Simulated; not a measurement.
# C₂H₈AlN: a spread of methods and bases, part 2 of 2

Gaussian basis; the settings change from run to run.

### 6 SPW92/def2-SVPD

in.yaml reads:

```yaml
crystal:
  periodic: [false, false, false]
  atoms:
    - {symbol: C, position_ang: [-0.012109, 1.708684, -0.160785]}
    - {symbol: C, position_ang: [-0.638360, 0.403250, 0.298086]}
    - {symbol: N, position_ang: [0.330026, -0.655095, 0.500403]}
    - {symbol: Al, position_ang: [0.469141, -2.198089, -0.351412]}
    - {symbol: H, position_ang: [-0.771530, 2.483749, -0.295236]}
    - {symbol: H, position_ang: [0.515070, 1.572000, -1.108003]}
    - {symbol: H, position_ang: [0.710740, 2.073480, 0.574854]}
    - {symbol: H, position_ang: [-1.212961, 0.582477, 1.217170]}
    - {symbol: H, position_ang: [-1.363165, 0.064726, -0.449662]}
    - {symbol: H, position_ang: [1.000880, -0.415067, 1.217355]}
    - {symbol: H, position_ang: [1.648630, -3.167432, 0.070624]}
    - {symbol: H, position_ang: [-0.599462, -2.507983, -1.479493]}
basis:
  gaussian: {orbitals: def2-SVPD}
hamiltonian: {xc: {name: SPW92}}
```

Started as:

```bash
$ dft run in.yaml --threads 2 --pin off --events-out ev --progress --plain --max-ram 4352MiB
```

Log:

```text
Functional definition: SPW92
  name "SPW92"
  cite "Dirac, Proc. Camb. Phil. Soc. 26, 376 (1930) doi:10.1017/S0305004100016108"
  cite "Slater, Phys. Rev. 81, 385 (1951) doi:10.1103/PhysRev.81.385"
  cite "Perdew & Wang, Phys. Rev. B 45, 13244 (1992) doi:10.1103/PhysRevB.45.13244"
  exchange = slater_x
  correlation = pw_c
1254 factors; their error is unknown
mean field evaluation 1: about -10210.9310 eV, gradient 7.7e1 eV
mean field evaluation 2: about -10143.2366 eV, gradient 1.6e2 eV
mean field evaluation 4: about -10224.5528 eV, gradient 1.7e1 eV
mean field evaluation 8: about -10225.1864 eV, gradient 7.9e-2 eV
mean field evaluation 16: about -10225.1104 eV, gradient 3.6e-5 eV
mean field -10225.11039602 eV, -375.7658762250 hartree, gradient 3.6e-5 eV, S^2 0.000000; 0 other end points of the search recorded, 0 dependent functions left out
reference -10225.11044838 eV, -375.7658781491 hartree; 20, 20 occupied and 128, 128 virtual orbitals, 1254 factors
Total energy: -10225.11044838 eV, -375.7658781491 hartree
```

It took 1.2 s on 2 threads of Arm Neoverse V1, shared host.

### 7 wB97/aug-cc-pVTZ

Options: charge +1, multiplicity 2, restricted open-shell orbitals, density fitting with cc-pVTZ-jkfit, a grid of angular degree 23.

in.yaml: that of step 6 with these lines changed.

```diff
@@ -16,3 +16,6 @@
 basis:
-  gaussian: {orbitals: def2-SVPD}
-hamiltonian: {xc: {name: SPW92}}
+  gaussian: {orbitals: aug-cc-pVTZ, fitting: {mean_field: cc-pVTZ-jkfit}, final_grid: {core_spheres: 8, valence_spheres: 7, degree: 23}}
+total_charge: 1
+magnetization: {spin_polarized: false, initial_magnetization: 1}
+hamiltonian: {xc: {name: wB97}}
+output: {forces: true}
```

Launched as before.

Log, shortened:

```text
Functional definition: wB97
  name "wB97"
  cite "Chai & Head-Gordon, J. Chem. Phys. 128, 084106 (2008) doi:10.1063/1.2834918"
  cite "Becke, J. Chem. Phys. 107, 8554 (1997) doi:10.1063/1.475007"
[...]
  # The coefficients of nought are those of the uniform gas.
[...]
      + integral(e_c_pw_opposite_spin*poly(b97_u_opposite, 1, cos1, cos2, cos3, cos4))
598 factors; integrals over basis functions are off by at most 7.4e-1 eV
598 factors; integrals over basis functions are off by at most 7.3e-2 eV
[...]
mean field -10283.60544386 eV, -377.9155295837 hartree, gradient 6.1e-5 eV, S^2 0.750000; 2 other end points of the search recorded, 0 dependent functions left out
[...]
reference -10283.60542828 eV, -377.9155290110 hartree; 20, 19 occupied and 352, 353 virtual orbitals, 598 factors
Total energy: -10283.60542828 eV, -377.9155290110 hartree
[...]
Atom 2 at     0.330026    -0.655095     0.500403 Å, force    -0.904805     3.450506     1.431932 eV/Å
Atom 3 at     0.469141    -2.198089    -0.351412 Å, force     0.283443    -3.846447    -2.122848 eV/Å
Atom 4 at    -0.771530     2.483749    -0.295236 Å, force    -0.072690    -0.296423     0.074027 eV/Å
Atom 5 at     0.515070     1.572000    -1.108003 Å, force    -0.106438     0.018863     0.021055 eV/Å
Atom 6 at     0.710740     2.073480     0.574854 Å, force    -0.054407     0.045390    -0.031511 eV/Å
Atom 7 at    -1.212961     0.582477     1.217170 Å, force     0.320900    -0.127919     0.313072 eV/Å
Atom 8 at    -1.363165     0.064726    -0.449662 Å, force     0.089194    -0.108615     0.059706 eV/Å
Atom 9 at     1.000880    -0.415067     1.217355 Å, force     0.362066     0.230292     0.402982 eV/Å
Atom 10 at     1.648630    -3.167432     0.070624 Å, force    -0.167572     0.475268     0.146716 eV/Å
Atom 11 at    -0.599462    -2.507983    -1.479493 Å, force     0.085691     0.405948     0.315449 eV/Å
Dipole moment:     0.034817     0.165305     0.333792 e Å
```

Run time: 32 s. Hardware: 2 threads of Arm Neoverse V1, shared host; peak memory 1.7 GiB.

Largest force 4.402 eV/Å.

### 8 revPBE0/aug-cc-pVTZ

Set apart from the defaults: density fitting with cc-pVTZ-jkfit, high accuracy.

in.yaml: that of step 7 with these lines changed.

```diff
@@ -16,6 +16,4 @@
 basis:
-  gaussian: {orbitals: aug-cc-pVTZ, fitting: {mean_field: cc-pVTZ-jkfit}, final_grid: {core_spheres: 8, valence_spheres: 7, degree: 23}}
-total_charge: 1
-magnetization: {spin_polarized: false, initial_magnetization: 1}
-hamiltonian: {xc: {name: wB97}}
-output: {forces: true}
+  gaussian: {orbitals: aug-cc-pVTZ, fitting: {mean_field: cc-pVTZ-jkfit}}
+hamiltonian: {xc: {name: revPBE0}}
+accuracy: high
```

Same command.

Log, shortened:

```text
Functional definition: revPBE0
  name "revPBE0"
  cite "Zhang & Yang, Phys. Rev. Lett. 80, 890 (1998) doi:10.1103/PhysRevLett.80.890"
  cite "Adamo & Barone, J. Chem. Phys. 110, 6158 (1999) doi:10.1063/1.478522"
  cite "Perdew, Burke & Ernzerhof, Phys. Rev. Lett. 77, 3865 (1996) doi:10.1103/PhysRevLett.77.3865"
[...]
598 factors; integrals over basis functions are off by at most 7.4e-1 eV
[...]
mean field -10290.58554452 eV, -378.1720435518 hartree, gradient 5.4e-8 eV, S^2 0.000000; 0 other end points of the search recorded, 0 dependent functions left out
reference -10290.58555170 eV, -378.1720438155 hartree; 20, 20 occupied and 352, 352 virtual orbitals, 598 factors
Total energy: -10290.58555170 eV, -378.1720438155 hartree
```

It took 16 s on 2 threads of Arm Neoverse V1, shared host; peak memory 0.75 GiB.

### 9 PBEsol/aug-cc-pVTZ

Options: D4 dispersion.

in.yaml: that of step 8 with these lines changed.

```diff
@@ -16,4 +16,4 @@
 basis:
-  gaussian: {orbitals: aug-cc-pVTZ, fitting: {mean_field: cc-pVTZ-jkfit}}
-hamiltonian: {xc: {name: revPBE0}}
-accuracy: high
+  gaussian: {orbitals: aug-cc-pVTZ}
+hamiltonian: {xc: {name: PBEsol}, dispersion: d4}
+output: {forces: true}
```

Same command.

Log, shortened:

```text
Functional definition: PBEsol
  name "PBEsol"
  cite "Perdew et al., Phys. Rev. Lett. 100, 136406 (2008) doi:10.1103/PhysRevLett.100.136406"
  cite "Perdew, Burke & Ernzerhof, Phys. Rev. Lett. 77, 3865 (1996) doi:10.1103/PhysRevLett.77.3865"
  parent pbesol
[...]
1463 factors; their error is unknown
[...]
mean field -10255.72496015 eV, -376.8909407056 hartree, gradient 4.1e-5 eV, S^2 0.000000; 0 other end points of the search recorded, 0 dependent functions left out
[...]
reference -10255.72503503 eV, -376.8909434573 hartree; 20, 20 occupied and 352, 352 virtual orbitals, 1463 factors
Total energy: -10255.79311245 eV, -376.8934452564 hartree
Atom 0 at    -0.012109     1.708684    -0.160785 Å, force    -0.098163    -0.197973     0.072805 eV/Å
Atom 1 at    -0.638360     0.403250     0.298086 Å, force     0.222519     0.097625    -0.054248 eV/Å
Atom 2 at     0.330026    -0.655095     0.500403 Å, force    -0.236737     0.068010    -0.149477 eV/Å
Atom 3 at     0.469141    -2.198089    -0.351412 Å, force     0.026537    -0.177620    -0.093785 eV/Å
Atom 4 at    -0.771530     2.483749    -0.295236 Å, force    -0.208370     0.217661    -0.035362 eV/Å
Atom 5 at     0.515070     1.572000    -1.108003 Å, force     0.148897    -0.041660    -0.264656 eV/Å
Atom 6 at     0.710740     2.073480     0.574854 Å, force     0.200736     0.100989     0.204379 eV/Å
Atom 7 at    -1.212961     0.582477     1.217170 Å, force    -0.166977     0.049397     0.265153 eV/Å
Atom 8 at    -1.363165     0.064726    -0.449662 Å, force    -0.214646    -0.117275    -0.220701 eV/Å
Atom 9 at     1.000880    -0.415067     1.217355 Å, force     0.326185     0.104229     0.338471 eV/Å
Atom 10 at     1.648630    -3.167432     0.070624 Å, force     0.145390    -0.097318     0.066637 eV/Å
Atom 11 at    -0.599462    -2.507983    -1.479493 Å, force    -0.145372    -0.006065    -0.129215 eV/Å
Dipole moment:    -0.022163     0.245753     0.130369 e Å
```

It took 11 s on 2 threads of Arm Neoverse V1, shared host; peak memory 0.59 GiB.

Largest force 0.481 eV/Å, dipole 1.34 D.

### 10 revPBE/aug-pcseg-2

This run has unrestricted orbitals, atoms shaken by 0.08 Å.

in.yaml reads:

```yaml
crystal:
  periodic: [false, false, false]
  atoms:
    - {symbol: C, position_ang: [-0.038809, 1.647365, -0.142730]}
    - {symbol: C, position_ang: [-0.606351, 0.228879, 0.323540]}
    - {symbol: N, position_ang: [0.377092, -0.568706, 0.666138]}
    - {symbol: Al, position_ang: [0.532503, -2.198046, -0.315446]}
    - {symbol: H, position_ang: [-0.591057, 2.554414, -0.041698]}
    - {symbol: H, position_ang: [0.500009, 1.589440, -1.039612]}
    - {symbol: H, position_ang: [0.751501, 1.928433, 0.544054]}
    - {symbol: H, position_ang: [-1.174867, 0.634867, 1.252237]}
    - {symbol: H, position_ang: [-1.394558, 0.056135, -0.517738]}
    - {symbol: H, position_ang: [1.018482, -0.495511, 1.241095]}
    - {symbol: H, position_ang: [1.707095, -3.061442, 0.119778]}
    - {symbol: H, position_ang: [-0.738096, -2.484095, -1.460665]}
basis:
  gaussian: {orbitals: aug-pcseg-2}
magnetization: {spin_polarized: true, initial_magnetization: 0}
hamiltonian: {xc: {name: revPBE}}
```

Launched as before.

Log:

```text
Functional definition: revPBE
  name "revPBE"
  cite "Zhang & Yang, Phys. Rev. Lett. 80, 890 (1998) doi:10.1103/PhysRevLett.80.890"
  cite "Perdew, Burke & Ernzerhof, Phys. Rev. Lett. 77, 3865 (1996) doi:10.1103/PhysRevLett.77.3865"
  parameter kappa = 1.245
  parameter beta = 0.06672455060314922
  exchange = pbe_x(kappa = kappa, mu = beta*pi^2/3)
  correlation = pbe_c(beta = beta)
1396 factors; their error is unknown
mean field evaluation 1: about -10268.0883 eV, gradient 6.8e1 eV
mean field evaluation 2: about -10145.5222 eV, gradient 1.5e2 eV
mean field evaluation 4: about -10286.9330 eV, gradient 2.0e1 eV
mean field evaluation 8: about -10288.7952 eV, gradient 9.3e-2 eV
mean field evaluation 16: about -10288.7441 eV, gradient 5.9e-5 eV
mean field -10288.74410554 eV, -378.1043719174 hartree, gradient 5.9e-5 eV, S^2 0.000000; 0 other end points of the search recorded, 0 dependent functions left out
reference -10288.74419938 eV, -378.1043753659 hartree; 20, 20 occupied and 352, 352 virtual orbitals, 1396 factors
Total energy: -10288.74419938 eV, -378.1043753659 hartree
```

It took 15 s on 2 threads of Arm Neoverse V1, shared host; peak memory 0.71 GiB.

⟨S²⟩ 0.000.

### 11 All runs side by side

| level | charge | multiplicity | geometry | functions | energy (eV) | time |
| --- | --- | --- | --- | --- | --- | --- |
| MP2/aug-cc-pVDZ | 0 | 1 | relaxed | 168 | -10268.617 | 2.6 s |
| revPBE0/cc-pVTZ | -1 | 2 | relaxed | 236 | -10290.136 | 55 s |
| r2SCANh/aug-cc-pVDZ | 0 | 1 | relaxed | 168 | -10289.014 | 10 s |
| CAM-B3LYP/6-31++G** | 0 | 1 | shaken | 128 | -10287.203 | 3.1 s |
| SPW92/def2-SVPD | 0 | 1 | relaxed | 148 | -10225.110 | 1.2 s |
| wB97/aug-cc-pVTZ | 1 | 2 | relaxed | 372 | -10283.605 | 32 s |
| revPBE0/aug-cc-pVTZ | 0 | 1 | relaxed | 372 | -10290.586 | 16 s |
| PBEsol/aug-cc-pVTZ | 0 | 1 | relaxed | 372 | -10255.793 | 11 s |
| revPBE/aug-pcseg-2 | 0 | 1 | shaken | 372 | -10288.744 | 15 s |

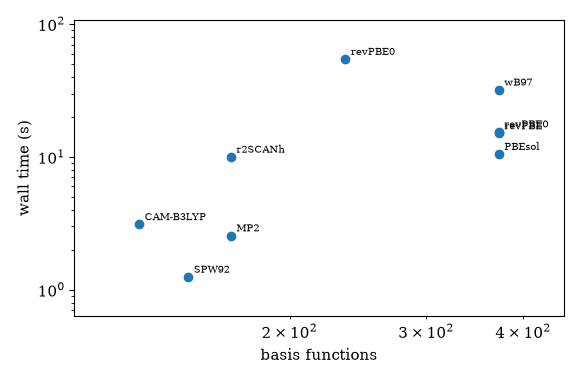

Wall time against the number of basis functions (shared host).

### 12 Summary of results

What follows sums up all 2 parts.

| quantity | value |
| --- | --- |
| runs | 9 |
| quickest | SPW92/def2-SVPD, 1.2 s |
| slowest | revPBE0/cc-pVTZ, 55 s |
| spread of total energies, same state and geometry | 65.5 eV |
| dipole, same state and geometry | 1.20 to 1.34 D |

**Reading.** revPBE0/cc-pVTZ took 44 times as long as SPW92/def2-SVPD. The jobs differ in tasks and options as well as level. The totals spread over 65 eV; they can't be compared across methods or bases. At the PBE0-D4/def2-TZVP geometry and in the same state, runs without warnings or point charges leave forces up to 0.92 eV/Å (MP2/aug-cc-pVDZ). At that geometry and state the dipole changes by 12 % between the lowest and highest value.
